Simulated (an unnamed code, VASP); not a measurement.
**Cross-check of Mg2Ge between VASP and the unnamed code**

Wanted: the spread between two codes on one cell, functional and k mesh. The cell comes out of the VASP series on this material, whose earlier steps may have relaxed, scaled or displaced it; both programs get it as it stands.

Main program and level: unnamed code; plane waves, with VASP 6.6.1 beside it; relaxation of cell and atoms at LDA and relaxation of cell and atoms at PBE.

## (1) The structure

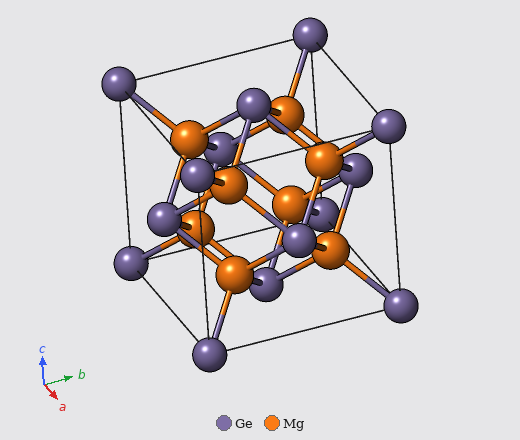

The cell as given, from a free direction (germanium purple, magnesium orange). This picture shows the conventional cell, with its axes. Some periodic images of atoms are drawn too.

## (2) VASP: relaxation of cell and atoms, LDA

The relaxed volume is the usual yardstick between codes: its relative difference is about their pressure difference at one cell divided by the bulk modulus.

Lines of VASP's logs that name or quote its potential files are left out.

The input, INCAR:

```
SYSTEM = Mg2Ge
PREC = Accurate
ENCUT = 450
EDIFF = 1E-06
NELM = 100
ISMEAR = 1
SIGMA = 0.15
LREAL = .FALSE.
ALGO = Normal
GGA = CA
NBANDS = 15
LORBIT = 11
LWAVE = .FALSE.
LCHARG = .FALSE.
KPAR = 4
IBRION = 2
NSW = 50
ISIF = 3
EDIFFG = -0.006
```

The input, POSCAR:

```
Mg2Ge
1.0
    0.0000000000      3.1356618494      3.1356618494
    3.1356618494      0.0000000000      3.1356618494
    3.1356618494      3.1356618494      0.0000000000
Ge Mg
1 2
Direct
    0.0000000000      0.0000000000      0.0000000000
    0.7500000000      0.7500000000      0.7500000000
    0.2500000000      0.2500000000      0.2500000000
```

The input, KPOINTS:

```
Automatic mesh
0
Gamma
10 10 10
0 0 0
```

The projector-augmented-wave data sets are Ge_d and Mg (LDA family, release 64).

Started as:

```sh
mpirun -np 4 vasp_std
```

Numbers of over 12 decimals in the logs are rounded to 6 here.

The program printed:

```text
[banner, memory and clock lines left out]
running    4 mpi-ranks, on    1 nodes
 distrk:  each k-point on    1 cores,    4 groups
 distr:  one band on    1 cores,    1 groups

 POSCAR found type information on POSCAR GeMg
 POSCAR found :  2 types and       3 ions
 LDA part: xc-table for (Slater(with rela. corr.)+CA(PZ))
 , standard interpolation
 POSCAR, INCAR and KPOINTS ok, starting setup
 FFT: planning ... GRIDC
 FFT: planning ... GRID_SOFT
 FFT: planning ... GRID
 WAVECAR not read
 entering main loop
       N       E                     dE             d eps       ncg     rms          rms(c)
DAV:   1     0.817083217608E+02    0.81708E+02   -0.82446E+03  1480   0.185E+03
DAV:   2     0.189901314500E+00   -0.81518E+02   -0.78295E+02  1466   0.416E+02
DAV:   3    -0.101859573786E+02   -0.10376E+02   -0.10335E+02  1809   0.906E+01
DAV:   4    -0.104644406087E+02   -0.27848E+00   -0.27844E+00  1627   0.155E+01
DAV:   5    -0.104699336893E+02   -0.54931E-02   -0.54930E-02  1868   0.238E+00    0.346E+00
DAV:   6    -0.999647503968E+01    0.47346E+00   -0.54490E-01  1746   0.388E+00    0.176E+00
DAV:   7    -0.989673158854E+01    0.99743E-01   -0.26950E-01  1760   0.323E+00    0.536E-01
DAV:   8    -0.989380817073E+01    0.29234E-02   -0.18442E-02  1753   0.202E+00    0.117E-01
DAV:   9    -0.989341998875E+01    0.38818E-03   -0.16161E-03  1858   0.689E-01    0.292E-02
DAV:  10    -0.989340477103E+01    0.15218E-04   -0.80767E-05  1683   0.641E-02    0.748E-03
DAV:  11    -0.989340690075E+01   -0.21297E-05   -0.10500E-05  1774   0.303E-02    0.516E-03
DAV:  12    -0.989340608864E+01    0.81211E-06   -0.22157E-06  1469   0.147E-02
   1 F= -.98934061E+01 E0= -.98935138E+01  d E =-.989341E+01
 curvature:   0.00 expect dE= 0.000E+00 dE for cont linesearch  0.000E+00
 trial: gam= 0.00000 g(F)=  0.205E-48 g(S)=  0.301E-04 ort = 0.000E+00 (trialstep = 0.100E+01)
 search vector abs. value=  0.301E-04
 bond charge predicted
       N       E                     dE             d eps       ncg     rms          rms(c)
DAV:   1    -0.989366839819E+01   -0.26150E-03   -0.32107E-03  1774   0.935E-01    0.880E-02
DAV:   2    -0.989347804772E+01    0.19035E-03   -0.30462E-04  1725   0.276E-01    0.439E-02
DAV:   3    -0.989342763644E+01    0.50411E-04   -0.63194E-05  1739   0.110E-01    0.136E-02
DAV:   4    -0.989342208562E+01    0.55508E-05   -0.43969E-06  1522   0.297E-02    0.519E-03
DAV:   5    -0.989342190275E+01    0.18287E-06   -0.13853E-07   775   0.385E-03
   2 F= -.98934219E+01 E0= -.98935286E+01  d E =-.158141E-04
 trial-energy change:   -0.000016  1 .order   -0.000012   -0.000030    0.000005
 step:   0.8470(harm=  0.8470)  dis= 0.00000  next Energy=    -9.893419 (dE=-0.127E-04)
 reached required accuracy - stopping structural energy minimisation
```

Parts of OUTCAR (step 2):

```text
ion  position               nearest neighbor table
   1  0.000  0.000  0.000-   2 2.72   2 2.72   2 2.72   2 2.72   3 2.72   3 2.72   3 2.72   3 2.72

  LATTYP: Found a face centered cubic cell.
 ALAT       =     6.2713236988

 Subroutine GETGRP returns: Found 48 space group operations
 (whereof 48 operations were pure point group operations)

The static configuration has the point symmetry O_h .

 Found     47 irreducible k-points:

   k-points           NKPTS =     47   k-points in BZ     NKDIM =     47   number of bands    NBANDS=     15

   dimension x,y,z NGX =    32 NGY =   32 NGZ =   32
   dimension x,y,z NGXF=    64 NGYF=   64 NGZF=   64

   ENCUT  =  450.0 eV  33.07 Ry    5.75 a.u.   7.67  7.67  7.67*2*pi/ulx,y,z

   NELECT =      18.0000    total number of electrons

 k-points in reciprocal lattice and weights: Automatic mesh
   0.00000000  0.00000000  0.00000000       0.001
   0.10000000  0.00000000  0.00000000       0.008
   0.20000000  0.00000000  0.00000000       0.008
   0.30000000  0.00000000  0.00000000       0.008
   0.40000000  0.00000000  0.00000000       0.008
   0.50000000  0.00000000  0.00000000       0.004
   0.10000000  0.10000000  0.00000000       0.006
   0.20000000  0.10000000  0.00000000       0.024
   0.30000000  0.10000000  0.00000000       0.024
[...]
-0.30000000  0.40000000  0.20000000       0.024
  -0.30000000  0.50000000  0.20000000       0.012

 average (electrostatic) potential at core
       1 -75.4131       2 -38.1495       3 -38.1495

 E-fermi :   3.7053

 k-point     1 :       0.0000    0.0000    0.0000
  band No.  band energies     occupation
    ...
      5     -20.1111      2.00000
      6      -6.3462      2.00000
      7       3.6616      1.47026
      8       3.6616      1.47026
      9       3.6616      1.47026
     10       4.8947     -0.00000
     11       6.5811     -0.00000
     12       6.5811     -0.00000
     13       6.5811     -0.00000
     14       9.9123      0.00000
    ...

 k-point     2 :       0.1000    0.0000    0.0000
  band No.  band energies     occupation
    ...
      5     -20.1111      2.00000
      6      -6.2584      2.00000
      7       2.6542      2.00000
      8       3.5528      2.05347
      9       3.5528      2.05347
     10       5.4274     -0.00000
     11       6.7784      0.00000
     12       6.7784      0.00000
     13       6.8764      0.00000
     14       9.2570      0.00000
    ...

 k-point     3 :       0.2000    0.0000    0.0000
  band No.  band energies     occupation
    ...
      5     -20.1110      2.00000
      6      -6.0051      2.00000
      7       1.2433      2.00000
      8       3.3219      2.00180
      9       3.3219      2.00180
     10       5.3512     -0.00000
     11       7.0524      0.00000
     12       7.0524      0.00000
     13       8.0320      0.00000
     14       8.8701      0.00000
    ...

  Total        0.0045117      0.0045117      0.0045117     -0.0000000      0.0000000     -0.0000000
  in kB        0.1173699      0.1173699      0.1173699     -0.0000000      0.0000000     -0.0000000
  external PRESSURE =       0.1173699 kB  Pullay stress =       0.0000000 kB

  energy-cutoff  :      450.00
  volume of cell :       61.59
      direct lattice vectors                 reciprocal lattice vectors
     0.000000000  3.134402622  3.134402622    -0.159520030  0.159520030  0.159520030
     3.134402622  0.000000000  3.134402622     0.159520030 -0.159520030  0.159520030
     3.134402622  3.134402622  0.000000000     0.159520030  0.159520030 -0.159520030

 POSITION                                       TOTAL-FORCE (eV/Angst)
 -----------------------------------------------------------------------------------
      0.00000      3.13440      3.13440         0.000000      0.000000      0.000000
      4.70160      4.70160      4.70160         0.000000     -0.000000     -0.000000
      1.56720      1.56720      1.56720        -0.000000      0.000000      0.000000
 -----------------------------------------------------------------------------------
    total drift:                               -0.000000     -0.000000      0.000000

  FREE ENERGIE OF THE ION-ELECTRON SYSTEM (eV)
  ---------------------------------------------------
  free  energy   TOTEN  =        -9.8934219027 eV

  energy  without entropy=       -9.8937420974  energy(sigma->0) =       -9.89352863

 reached required accuracy - stopping structural energy minimisation

 total charge
# of ion       s       p       d       tot
------------------------------------------
    1        1.128   1.427   9.964  12.519
    2        0.192   0.154   0.026   0.372
    3        0.192   0.154   0.026   0.372
--------------------------------------------------
tot          1.512   1.734  10.017  13.263

[... 3 further parts left out ...]
```

CONTCAR:

```
Mg2Ge
   1.00000000000000
     0.0000000000000000    3.1344026219379328    3.1344026219379328
     3.1344026219379328    0.0000000000000000    3.1344026219379328
     3.1344026219379328    3.1344026219379328    0.0000000000000000
  Ge              Mg
     1     2
Direct
     1.0000000000000000    0.0000000000000000    0.0000000000000000
     0.7500000000000000    0.7500000000000000    0.7500000000000000
     0.2500000000000000    0.2500000000000000    0.2500000000000000
```

The gap is read on the k-mesh alone, so it is an upper bound where the band edges lie off the mesh. The gap is under twice the smearing width, so the edge states are partly filled and the run can't tell a small gap from a semimetal. Methfessel-Paxton smearing is not meant for a cell with a gap. The run keeps the 48 symmetry operations of its start, so it cannot find a distortion of lower symmetry.

## (3) the unnamed code: relaxation of cell and atoms, LDA

The unnamed code runs on its default PAW (the set named soft_2) files.

The same cell, functional (in two slightly different forms), mesh and smearing now go to the unnamed code, which takes its cutoff from its data sets.

The input, input.yaml:

```yaml
crystal:
  lattice:
    - [0.0, 3.1356618494, 3.1356618494]
    - [3.1356618494, 0.0, 3.1356618494]
    - [3.1356618494, 3.1356618494, 0.0]
  atoms:
    - { symbol: Ge, position: [0.0, 0.0, 0.0] }
    - { symbol: Mg, position: [0.75, 0.75, 0.75] }
    - { symbol: Mg, position: [0.25, 0.25, 0.25] }
hamiltonian:
  xc: lda
  pseudopotentials: { kind: paw }
kpoints:
  mp_grid: { grid: [10, 10, 10] }
scf:
  occupations: { method: methfessel_paxton, width: 0.15 }
relax:
  f_tol: 0.01
  max_steps: 60
  cell: { stress_tol: 0.05 }
output:
  forces: true
  stress: true
```

Started as:

```sh
dft run input.yaml --threads 4 --pin off --max-ram 9216MiB --backend cpu --events-out ev --progress --plain --runs-dir out
```

The program printed:

```text
Engine: dft, aarch64-unknown-linux-gnu
Pseudopotentials: kind: paw
Pseudopotential: Ge, paw, valence charge 14, recommended cutoff 420 eV (normal), Ge.paw
Pseudopotential: Mg, paw, valence charge 10, recommended cutoff 420 eV (normal), Mg.paw
Functional definition: SPW92
  exchange = slater_x
  correlation = pw_c
Crystal: 3 atoms, lattice volume = 61.662 Å³
Basis set: ecut = 420 eV, 1243 PW (Γ)
Bands: 21, of which v1, the nominal top of the filled ones, is band 17 counted from 1 (16 counted from 0)
Symmetry: 48 space group operations
Space group: Fm-3m (ITA 225), of the structure as read, at distance tolerance 4.0e-5 Å
k-points: 47 of 1000
Non-local potential: Ge, projectors of the file, l = 0: 2, l = 1: 2, l = 2: 3, l = 3: 1
Non-local potential: Mg, projectors of the file, l = 0: 3, l = 1: 2, l = 2: 1
PAW form: soft (Blöchl's): semilocal exchange-correlation on the pseudo side does not see the compensation charge
PAW frozen core: Ge, regenerated for the run's functional, and the local potential with it (the file was generated under x = pbe(κ = 0.804, μ = 0.219515), c = pbe(β = 0.066725))
PAW frozen core: Mg, regenerated for the run's functional, and the local potential with it (the file was generated under x = pbe(κ = 0.804, μ = 0.219515), c = pbe(β = 0.066725))
PAW one-centre angular grid: Ge, 590 points (default); XC on 64 Gauss nodes
PAW one-centre angular grid: Mg, 110 points (default); XC on 64 Gauss nodes
Initial density: superposition of atomic densities (neutral atoms: chi_scale 0, normalization atom), corrected by the library's trained network
Initial wavefunctions: pseudopotential atomic-orbital guess
Functional: x = slater, c = lda
SCF iter   1: F=—  HF=-8019.876565 eV  |F-HF|=—  |Δ(HF+E_count)|=         —  Δρ=7.36e-3  dr2=2.64e-2  ethr=1.77e-3  ⟨swp⟩=5.2  Hψ=4206  notcnv=0
preconditioner: auto → none  [insulator: Δε(μ)=0.277 eV  Ē_g=7.597 eV  σ=0.150 eV  W_gap=0.55  n_scr=14 (ndim 8)  ℏωp=13.4 eV  f_vac=0.035  D(μ)=0.13/eV (n_scr^D=0)  ε∞_Penn≈4.1]
SCF iter   2: F=—  HF=-8019.863653 eV  |F-HF|=—  |Δ(HF+E_count)|=   1.29e-2  S|Δr|=    0.00e0  Δρ=3.09e-3  dr2=2.99e-3  ethr=7.77e-5  ⟨swp⟩=2.5  Hψ=1961  notcnv=0
SCF iter   3: F=—  HF=-8019.862756 eV  |F-HF|=—  |Δ(HF+E_count)|=   8.97e-4  S|Δr|=    0.00e0  Δρ=1.04e-3  dr2=5.50e-4  ethr=8.79e-6  ⟨swp⟩=2.0  Hψ=1785  notcnv=0
SCF iter   4: F=—  HF=-8019.862543 eV  |F-HF|=—  |Δ(HF+E_count)|=   2.13e-4  S|Δr|=    0.00e0  Δρ=2.56e-4  dr2=2.47e-5  ethr=1.62e-6  ⟨swp⟩=2.0  Hψ=1410  notcnv=0
SCF iter   5: F=—  HF=-8019.862539 eV  |F-HF|=—  |Δ(HF+E_count)|=   3.82e-6  S|Δr|=    0.00e0  Δρ=6.17e-5  dr2=8.38e-7  ethr=7.28e-8  ⟨swp⟩=2.0  Hψ=1772  notcnv=0
SCF iter   6: F=-8019.862539 eV  HF=-8019.862539 eV  |F-HF|=3.28e-8  |Δ(HF+E_count)|=   7.04e-7  S|Δr|=    0.00e0  Δρ=1.08e-5  dr2=3.47e-8  ethr=2.94e-10  ⟨swp⟩=5.0  Hψ=3391  notcnv=0
SCF 1 converged in 6 iterations: F = -8019.862539 eV  dr2 = 3.47e-8
  greatest PAW one-centre occupation: 1.000 electrons in one spin orbital (limit 2), on the Mg atom at site 2 (counted from 0), in its partial waves of l = 1
relax step   1: F+E_penalty+E_count = -8019.86253861 eV  Δ(F+E_penalty+E_count) = +0.000e0 eV  max|allowed force component| = 1.850e-17 eV/Å  Δτ_max = 0.0000 Å  P = +0.408 GPa  Ω = 61.662 Å³  (6 SCF iters, dr2 threshold 1.00e-7 eV, accepted)
[...]
relax step   2: F+E_penalty+E_count = -8019.86305470 eV  Δ(F+E_penalty+E_count) = -5.161e-4 eV  max|allowed force component| = 6.630e-17 eV/Å  Δτ_max = 0.0000 Å  P = -0.052 GPa  Ω = 62.162 Å³  energy of the carried Pulay correction = -3.397e-5 eV  (3 SCF iters, dr2 threshold 3.00e-7 eV, accepted)
[...]
relax step   3: F+E_penalty+E_count = -8019.86306801 eV  Δ(F+E_penalty+E_count) = -1.331e-5 eV  max|allowed force component| = 6.785e-17 eV/Å  Δτ_max = 0.0000 Å  P = -0.001 GPa  Ω = 62.105 Å³  energy of the carried Pulay correction = -3.011e-5 eV  (3 SCF iters, dr2 threshold 6.77e-9 eV, accepted)
[...]
relax step   4: F+E_penalty+E_count = -8019.86309627 eV  Δ(F+E_penalty+E_count) = -2.826e-5 eV  max|allowed force component| = 5.358e-17 eV/Å  Δτ_max = 0.0000 Å  P = -0.001 GPa  Ω = 62.105 Å³  stress off target by 8.53e-4 GPa  SCF on the basis re-selected at this cell (its energy is not comparable with the rows above)  (5 SCF iters)
basis re-selected at this cell: Δ(F+E_penalty+E_count) = -2.826e-5 eV, ΔP = -0.000 GPa vs the last step (what re-selecting the basis moved, of the pressure what is left beyond the Pulay correction that the steps carried, after the strain that the cell walked since its last selection, with what the two solves' SCF thresholds leave and, on support functions, any second-order correction that the steps lacked; it is no m [...]
SCF converged after 5 iterations
Stability not checked: this state was not tested for a lower state beside it, because cold or Methfessel-Paxton smearing, or corrected tetrahedra, fill the levels in a way that the test cannot read (fill_not_monotonic; see scf.lower_state_search)
Free energy (F): -8019.863096 eV
Harris-Foulkes:  -8019.863096 eV  (|F-HF|=1.82e-12)
Internal energy: -8019.863440 eV  (E = F + TS)
E sigma→0 (E₀):  -8019.863182 eV
Entropy (-TS):   0.000344 eV (0.115 meV/atom)
Fermi energy:    7.152692 eV
Step filling:    the computed levels leave a gap of 0.1007 eV = 0.7 smearing widths at the electron count; against every level under it full and every level over it empty, smearing changes F+E_penalty+E_count by +0.214 meV and its σ→0 estimate by +0.128 meV
--- Per-component energies (eV) ---
  E_band       = -842.819861
  E_kinetic    = 265.941018
  E_local      = -5675.313980  (includes V_loc(G=0)·N_el)
  E_nonlocal   = 614.316545
  E_hartree    = 2234.193324
  E_xc         = -133.905215
  E_vxc        = -141.439553  (∫ρ·V_xc dr)
  E_paw        = -2483.896568  (= ΣΔE_a)
  E_vpaw       = -374.710805  (= ΣTr[D̂ρ^β])
  E_aug_tail   = 0.000277  (compensation charges beyond the density's cutoff)
  E_ewald      = -2843.408126
  E_core_change = 2.209285  (= ΣΔE_core)
  E_smearing   = 0.000344  (= −TS)
  E_closure    = -0.000000  (closes the sum)
  Σ components = -8019.863096   (vs F -8019.863096, Δ=0.00e0)
--- Forces (eV/Å), atoms counted from 1 ---
  atom   1  Ge    -0.00000000     0.00000000     0.00000000
  atom   2  Mg     0.00000000    -0.00000000    -0.00000000
  atom   3  Mg    -0.00000000     0.00000000     0.00000000
  max |Σ_I F_I| component: 4.63e-17 eV/Å
--- Stress (GPa, compression-positive) ---
       -0.000853      -0.000000      -0.000000
        0.000000      -0.000853      -0.000000
        0.000000      -0.000000      -0.000853
  P = ⅓ Tr σ = -0.0009 GPa (-0.009 kbar)
--- Relaxed structure (3 steps of the walk, 3 accepted, 1 SCFs on fresh bases) ---
  F+E_penalty+E_count = -8019.86309627 eV   max|allowed force component| = 5.358e-17 eV/Å   (the final SCF, on the basis selected at the relaxed cell)
  cell:  # Å, volume = 62.1051 Å³
    - [0, 3.143154, 3.143154]
    - [3.143154, 0, 3.143154]
    - [3.143154, 3.143154, 0]
  atoms:
    - { symbol: Ge, position: [0, 0, 0] }
    - { symbol: Mg, position: [0.75, 0.75, 0.75] }
    - { symbol: Mg, position: [0.25, 0.25, 0.25] }
```

The job ended after 2.9 s (4 threads of Arm Neoverse V1, shared host; peak memory 0.37 GiB; 10 s of CPU time).

## (4) Comparison

Known differences besides the PAW data sets themselves: the two LDA forms differ slightly; both relaxations stop at a tolerance, which leaves soft axes loose, and VASP keeps its plane-wave basis; the data sets hold 34 valence electrons in the unnamed code (default PAW (the set named soft_2) files) and 18 in VASP; the cutoff is 420 eV in the unnamed code and 450 eV in VASP; the unnamed code makes its cores anew for this functional, VASP keeps those of its LDA data sets; the unnamed code adds a Pulay correction to the stress that steers its cell, VASP none. Total energies have different zeros and are not compared.

Compared:

| quantity | unnamed code | VASP | difference |
| --- | --- | --- | --- |
| volume (Å³) | 62.11 | 61.59 | +0.84 % |
| edge a after relaxation, in the typed setting (Å) | 4.445 | 4.433 | +0.28 % |

The walks stopped with 0.00 GPa left in the unnamed code and 0.01 GPa in VASP; each walk ends within a tolerance, so the volume difference is uncertain by about these residues over the bulk modulus, most in soft cells.

(Part 1 of 2 ends here.)

[Lines on the potential files, build, host, timing and source positions are cut from VASP's logs without a mark.]

[Logs are printed without paths, hosts, clocks, repeated set-up lines and the standing remarks that a program may print on its own settings, such as how far it seeks lower states.]

[Hosts, paths, dates, database ids (printed as entryN), source tags and the programs' standing remarks are cut or masked in the printed files.]
